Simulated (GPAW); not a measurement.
**How the form of the self-energy moves the gap of CsBr (Pm-3m)**

Aim: compare treatments of exchange, screening and correlation for the gap of CsBr (Pm-3m).

Program: GPAW 26.7.0. Level of theory: LDA and many-body steps on it, plane waves. Results are calculated unless marked as measured.

The database entry behind the starting cell differs from later determinations by our own check (0.1 to 0.3 % short, probably kX units), so it need not match the best structure at ambient conditions.

## (1) The starting structure

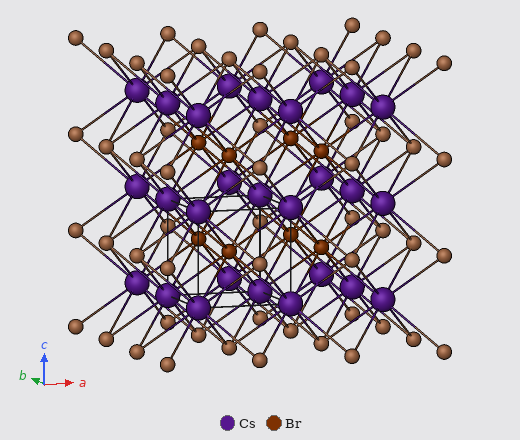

The starting structure, seen slightly off an axis (caesium purple, bromine brown). 2×2×2 cells are drawn. Some periodic images of atoms are drawn too.

Coordinates:

```
Cs Br
1.0
     4.28600    0.00000    0.00000
     0.00000    4.28600    0.00000
     0.00000    0.00000    4.28600
Cs Br
1 1
Direct
  0.00000 0.00000 0.00000
  0.50000 0.50000 0.50000
```

The cell and positions come from the Crystallography Open Database and are kept as given unless a step says otherwise. Spin-orbit coupling is left out unless a step names it.

## (2) Empty states on the mesh, 4×4×4 mesh, 137 bands

This step: GPAW 26.7.0; DFT, LDA, plane waves, PAW.

The sums over transitions need many empty states on a uniform mesh; this step solves for them.

run.py

```python
import json
import numpy as np
from gpaw.mpi import world
from gpaw import GPAW

calc = GPAW('gs.gpw').fixed_density(kpts={'size': (4, 4, 4), 'gamma': True},
    parallel={'domain': 1, 'band': 1},
    txt='nscf.txt')
calc.diagonalize_full_hamiltonian(nbands=137)
calc.write('full.gpw', mode='all')
res = {}
kpts = calc.get_ibz_k_points()
res['kpts'] = kpts
res['eigenvalues'] = [calc.get_eigenvalues(kpt=k) for k in range(len(kpts))]
res['n_electrons'] = calc.get_number_of_electrons()

if world.rank == 0:
    with open('result.json', 'w') as f:
        json.dump(res, f, default=lambda x: x.tolist())
```

The run is started by

```sh
mpirun -n 4 gpaw python run.py
```

Numbers of over 12 decimals in the logs are rounded to 6 here.

Log:

```text
Diagonalizing LCAO Hamiltonian
Converting LCAO to pw mode
convergence criteria:
- Maximum integral of absolute [eigenst]ate change: 4e-08 eV^2 / valence electron
maximum number of iterations: 100

SCF iterations
|iter     |     time |      energy | eigst |  dens |
|iter:   1|  |             | +1.39 |       |
|iter:   2|  |             | +0.09 |       |
|iter:   3|  |             | -0.38 |       |
[...]
|iter:   7|  |             | -5.18 |       |
|iter:   8|  |             | -6.45 |       |
|iter:   9|  |             | -7.48c|       |
SCF steps: 9
  __  _  _
 | _ |_)|_||  |
 |__||  | ||/\| - 26.7.0

Input parameters:
  mode=PW(ecut=450.000000),
  convergence={'density': 1e-06, 'bands': -3},
  gpts=array([21, 21, 21]),
  kpts=MonkhorstPack(size=(4, 4, 4), gamma=True),
  maxiter=100,
  nbands=15,
  occupations=Occupations(name='fermi-dirac', width=0.001, fixmagmom=False),
  parallel={'domain': 1, 'band': 1},
  xc=XC(name='LDA')
Matrix size: 1743x1743
# Writing to full.gpw (mode='all')
  [... matrices ...]

timing:  # [seconds]
  Total: 15.692  # ━━━━━━━━━━━━━━━━━━━━━━━━━━━━━━━━━━━━━━━━━━━━━━━━━━━━━━━━━━
```

Elapsed: 20 s, on 4 MPI ranks of Arm Neoverse V1, shared host; peak memory 1.5 GiB; 80 s of CPU time.

This step gave:

| Property | Result |
| --- | --- |
| gap | 4.136 eV |
| k of the valence top | 0, 0, 0 |
| k of the conduction bottom | 0, 0, 0 |
| least direct gap | 4.136 eV |
| k points computed | 10 |
| lowest point of the top converged band, above the valence top | 73.6648 eV |

On this mesh the gap is 4.136 eV.

## (3) G0W0, Godby-Needs plasmon pole

G0W0 replaces the xc potential by the self-energy, built once from these orbitals. Only a window of levels is corrected, while the sums run over the empty bands that the input names.

This step: G0W0 with a vertex from the rALDA kernel on LDA, plane waves, PAW.

run.py

```python
import json
import numpy as np
from gpaw.mpi import world
from gpaw.response.g0w0 import G0W0

gw = G0W0('full.gpw',
    filename='gw',
    kpts=[0],
    bands=(6, 10),
    ecut=80,
    nbands=127,
    integrate_gamma='WS',
    ppa=True,
    xc='rALDA',
    fxc_mode=None,
    fxc_modes=['GWP', 'GWS', 'GWG'],
    do_GW_too=True)
gw.calculate()
res = {mode: {k: v for k, v in r.items() if k != 'sigma_eskwn'}
       for mode, r in gw.all_results.items()}

if world.rank == 0:
    with open('result.json', 'w') as f:
        json.dump(res, f, default=lambda x: x.tolist())
```

The run is started by

```sh
mpirun -n 4 gpaw python run.py
```

Log:

```text
Using integrator: PointIntegrator
FrequencyGridDescriptor(from 0.000+0.000j to 0.000+27.211j eV, 2 points)
Nonperiodic BCs:  [False False False]
Using integrator: PointIntegrator
FrequencyGridDescriptor(from 0.000+0.000j to 0.000+27.211j eV, 2 points)
Nonperiodic BCs:  [False False False]
  ___  _ _ _
 |   || | | |
 | | || | | |
 |__ ||_____|
 |___|

BZ k-points: Symmetries present (total): 48

  [... matrices ...]
64 k-points: 4 x 4 x 4 Monkhorst-Pack grid + [1/8,1/8,1/8]
10 k-points in the irreducible part of the Brillouin zone
       k-points in crystal coordinates                weights
   0:     0.00000000    0.00000000    0.00000000          1/64
   1:     0.25000000    0.00000000    0.00000000          6/64
   2:     0.25000000    0.25000000    0.00000000         12/64
   3:     0.25000000    0.25000000    0.25000000          8/64
   4:     0.50000000    0.00000000    0.00000000          3/64
   5:     0.50000000    0.25000000    0.00000000         12/64
   6:     0.50000000    0.25000000    0.25000000         12/64
   7:     0.50000000    0.50000000    0.00000000          3/64
   8:     0.50000000    0.50000000    0.25000000          6/64
   9:     0.50000000    0.50000000    0.50000000          1/64

Distributing spins, k-points and bands (1 x 1 x 4) over 4 processes
Number of blocks: 1

Quasi particle states:
k-points (IBZ indices): [0]
Band range: (6, 10)
  [... matrices ...]
Computational parameters:
Plane wave cut-off: 80 eV
Number of bands: 127
Coulomb cutoff: None
Broadening: 0.1 eV

fxc modes: GW, GWG, GWP, GWS
Kernel: rALDA
Using Godby-Needs plasmon-pole approximation:
  Fitting energy: i*E0, E0 = 1.000 Hartree
Summing all q:

Calculating screened Coulomb potential
No Coulomb truncation
FrequencyGridDescriptor(from 0.000+0.000j to 0.000+27.211j eV, 2 points)
Removing empty qpoint cache files...

Calculating chi0 body with:
    Ground state adapter containing:
    Number of spins: 1
    Number of kpoints: 64
    Number of irreducible kpoints: 10
    Number of completely occupied states: 8
    Number of partially occupied states: 8
    Occupied states memory: 1.130493 M / cpu

    Linear response parametrization:
    q_c: [0.0, 0.0, 0.0]
    Number of frequency points: 2
    Planewave cutoff: 80.0
    Number of bands: 127
    Number of planewaves: 123
    Broadening (eta): 1e-06
    comm.size: 4
    kncomm.size: 4
    blockcomm.size: 1

    Memory estimate of potentially large arrays:
        chi0_wGG: 0.461700 M / cpu
Integrating chi0 body.

Symmetries of q_c:
    Direct symmetries (Uq -> q): 48
    Indirect symmetries (TUq -> q): 0
In total 48 allowed symmetries.

  [... matrices ...]
10 groups of equivalent kpoints. 84.375% reduction.

Integral kind: response function
Integrating chi0 head and wings.

Symmetries of q_c:
    Direct symmetries (Uq -> q): 48
    Indirect symmetries (TUq -> q): 0
In total 48 allowed symmetries.

  [... matrices ...]
10 groups of equivalent kpoints. 84.375% reduction.

Integral kind: response function wings
Calculating rALDA kernel at 80.0 eV cutoff
q point 0 complete
q point 1 complete
q point 2 complete
q point 3 complete
q point 4 complete
q point 5 complete
q point 6 complete
q point 7 complete
q point 8 complete
q point 9 complete

Calculating chi0 body with:
    Ground state adapter containing:
    Number of spins: 1
[... the further q-points ...]

Results:
f:      Occupation numbers
eps:     KS-eigenvalues [eV]
vxc:     KS vxc [eV]
exx:     Exact exchange [eV]
sigma:   Self-energies [eV]
dsigma:  Self-energy derivatives
Z:       Renormalization factors
qp:      QP-energies [eV]

k-point 0 (0): (0.000, 0.000, 0.000)                GWP
band       f     eps     vxc     exx   sigma  dsigma       Z      qp
                                                                  GWP
   6   1.000   1.970 -15.954 -19.451   2.093  -0.252   0.799   0.848
   7   1.000   1.970 -15.954 -19.451   2.093  -0.252   0.799   0.848
   8   0.000   6.106  -9.861  -5.364  -3.348  -0.177   0.850   7.083
   9   0.000   6.659  -8.452  -4.042  -3.359  -0.179   0.848   7.551
                                                                  GWS
   6   1.000   1.970 -15.954 -19.451   2.285  -0.222   0.818   0.977
   7   1.000   1.970 -15.954 -19.451   2.285  -0.222   0.818   0.977
[...]
GWG
[...]
GW
[...]
7   1.000   1.970 -15.954 -19.451   2.059  -0.237   0.809   0.807
   8   0.000   6.106  -9.861  -5.364  -3.167  -0.164   0.859   7.249
   9   0.000   6.659  -8.452  -4.042  -3.176  -0.166   0.858   7.718
```

Wall time 1.9 min (4 MPI ranks); peak memory 2.3 GiB.

Numbers from this step:

* gap with the vertex in the polarisability: 6.235 eV
* gap with the vertex in the self-energy: 6.772 eV
* gap with the vertex in both: 6.592 eV
* G0W0 gap on the points computed: 6.442 eV
* least direct G0W0 gap on the computed points: 6.442 eV
* Z at the valence top: 0.8086
* Z at the conduction bottom: 0.8591
* starting gap on the mesh: 4.136 eV
* k of the valence top: 0, 0, 0
* k of the conduction bottom: 0, 0, 0

The gap on the mesh goes from 4.14 eV to 6.44 eV, a correction of +2.31 eV.

## (4) G0W0 with rALDA vertex

Changes to run.py since step 3:

```diff
@@ -9,4 +9,4 @@
     bands=(6, 10),
-    ecut=80,
-    nbands=127,
+    ecut=48,
+    nbands=59,
     integrate_gamma='WS',
@@ -14,5 +14,3 @@
     xc='rALDA',
-    fxc_mode=None,
-    fxc_modes=['GWP', 'GWS', 'GWG'],
-    do_GW_too=True)
+    fxc_mode='GWG')
 gw.calculate()
```

The run is started by

```sh
mpirun -n 4 gpaw python run.py
```

Log:

```text
Using integrator: PointIntegrator
FrequencyGridDescriptor(from 0.000+0.000j to 0.000+27.211j eV, 2 points)
Nonperiodic BCs:  [False False False]
Using integrator: PointIntegrator
FrequencyGridDescriptor(from 0.000+0.000j to 0.000+27.211j eV, 2 points)
Nonperiodic BCs:  [False False False]
  ___  _ _ _
 |   || | | |
 | | || | | |
 |__ ||_____|
 |___|

BZ k-points: Symmetries present (total): 48

  [... matrices ...]
64 k-points: 4 x 4 x 4 Monkhorst-Pack grid + [1/8,1/8,1/8]
10 k-points in the irreducible part of the Brillouin zone
       k-points in crystal coordinates                weights
   0:     0.00000000    0.00000000    0.00000000          1/64
   1:     0.25000000    0.00000000    0.00000000          6/64
   2:     0.25000000    0.25000000    0.00000000         12/64
[...]
8:     0.50000000    0.50000000    0.25000000          6/64
   9:     0.50000000    0.50000000    0.50000000          1/64

Distributing spins, k-points and bands (1 x 1 x 4) over 4 processes
Number of blocks: 1

Quasi particle states:
k-points (IBZ indices): [0]
Band range: (6, 10)
  [... matrices ...]
Computational parameters:
Plane wave cut-off: 48 eV
Number of bands: 59
Coulomb cutoff: None
Broadening: 0.1 eV

fxc modes: GWG
Kernel: rALDA
Using Godby-Needs plasmon-pole approximation:
  Fitting energy: i*E0, E0 = 1.000 Hartree
Summing all q:

Calculating screened Coulomb potential
No Coulomb truncation
FrequencyGridDescriptor(from 0.000+0.000j to 0.000+27.211j eV, 2 points)
Removing empty qpoint cache files...

Calculating chi0 body with:
    Ground state adapter containing:
    Number of spins: 1
    Number of kpoints: 64
    Number of irreducible kpoints: 10
    Number of completely occupied states: 8
    Number of partially occupied states: 8
    Occupied states memory: 1.130493 M / cpu

    Linear response parametrization:
    q_c: [0.0, 0.0, 0.0]
    Number of frequency points: 2
    Planewave cutoff: 48.0
    Number of bands: 59
    Number of planewaves: 57
    Broadening (eta): 1e-06
    comm.size: 4
    kncomm.size: 4
    blockcomm.size: 1

    Memory estimate of potentially large arrays:
        chi0_wGG: 0.099152 M / cpu
Integrating chi0 body.

Symmetries of q_c:
    Direct symmetries (Uq -> q): 48
    Indirect symmetries (TUq -> q): 0
In total 48 allowed symmetries.

  [... matrices ...]
10 groups of equivalent kpoints. 84.375% reduction.

Integral kind: response function
Integrating chi0 head and wings.

Symmetries of q_c:
    Direct symmetries (Uq -> q): 48
    Indirect symmetries (TUq -> q): 0
In total 48 allowed symmetries.

  [... matrices ...]
10 groups of equivalent kpoints. 84.375% reduction.

Integral kind: response function wings
Calculating rALDA kernel at 48.0 eV cutoff
q point 0 complete
q point 1 complete
q point 2 complete
[...]
q point 8 complete
q point 9 complete

Calculating chi0 body with:
    Ground state adapter containing:
    Number of spins: 1
[... the further q-points ...]

Results:
f:      Occupation numbers
eps:     KS-eigenvalues [eV]
vxc:     KS vxc [eV]
exx:     Exact exchange [eV]
sigma:   Self-energies [eV]
dsigma:  Self-energy derivatives
Z:       Renormalization factors
qp:      QP-energies [eV]

k-point 0 (0): (0.000, 0.000, 0.000)                GWG
band       f     eps     vxc     exx   sigma  dsigma       Z      qp
                                                                  GWG
   6   1.000   1.970 -15.954 -19.451   2.508  -0.227   0.815   1.164
   7   1.000   1.970 -15.954 -19.451   2.508  -0.227   0.815   1.163
   8   0.000   6.106  -9.861  -5.364  -2.693  -0.147   0.872   7.678
   9   0.000   6.659  -8.452  -4.042  -2.649  -0.149   0.871   8.192
```

The job ended after 31 s (4 MPI ranks; peak memory 1.4 GiB; 2.1 min of CPU time).

This step gave:

```yaml
quasiparticle_gap_on_the_points_computed: 6.515 eV
least_direct_quasiparticle_gap_on_the_computed_points: 6.515 eV
z_at_the_valence_top: 0.8150
z_at_the_conduction_bottom: 0.8715
starting_gap_on_the_mesh: 4.136 eV
k_of_the_valence_top: 0, 0, 0
k_of_the_conduction_bottom: 0, 0, 0
```

Against G0W0 in GPAW (4×4×4 mesh, 127 bands, screening to 80 eV, Godby-Needs plasmon pole), the gap moves by +0.073 eV.

## (5) The runs together

Times are wall times on 4 MPI ranks of Arm Neoverse V1, shared host, good to a factor of about two.

```
                           run   mesh  bands  screening cutoff (eV)  DFT gap (eV)  gap on the mesh (eV)  direct (eV)     time
G0W0, Godby-Needs plasmon pole  4×4×4    127                     80         4.136                 6.442        6.442  1.9 min
        G0W0 with rALDA vertex  4×4×4     59                     48         4.136                 6.515        6.515     31 s
```

## (6) What came out

```yaml
g0w0_godby_needs_plasmon_pole: 6.442 eV
g0w0_with_ralda_vertex: 6.515 eV
known_limits: not at the basis limit; no spin-orbit coupling
```

G0W0 with rALDA vertex: +0.073 eV against G0W0, Godby-Needs plasmon pole, at other bands or cutoff, so not like for like. With the rALDA kernel as a vertex the gap is 6.23 eV (in the polarisability), 6.77 eV (in the self-energy) and 6.59 eV (in both), against 6.44 eV without. Bands and cutoff are finite, so the gap is not at the basis limit. The miss can reach some tenths of an eV and take either sign; the mesh is an error of its own. These stock PAW sets were not made for GW; the filled d or f shell of Br lies in the frozen core, which bears on start and correction. In the G0W0 runs levels were corrected at 1 k point alone, so a gap called «on the mesh» is the least over those, and an edge elsewhere would be missed. The many-body steps are scalar-relativistic: spin-orbit coupling is not in them.

[Paths, hosts, dates, memory and timing lines, banners, echoed tables and standing remarks are left out of the program output.]

[Logs are printed without paths, hosts, clocks, repeated set-up lines and the standing remarks that a program may print on its own settings, such as how far it seeks lower states.]

[Runs of the session that timed out or met a known fault of the program may be left out.]

[Hosts, paths, dates, database ids (printed as entryN), source tags and the programs' standing remarks are cut or masked in the printed files.]
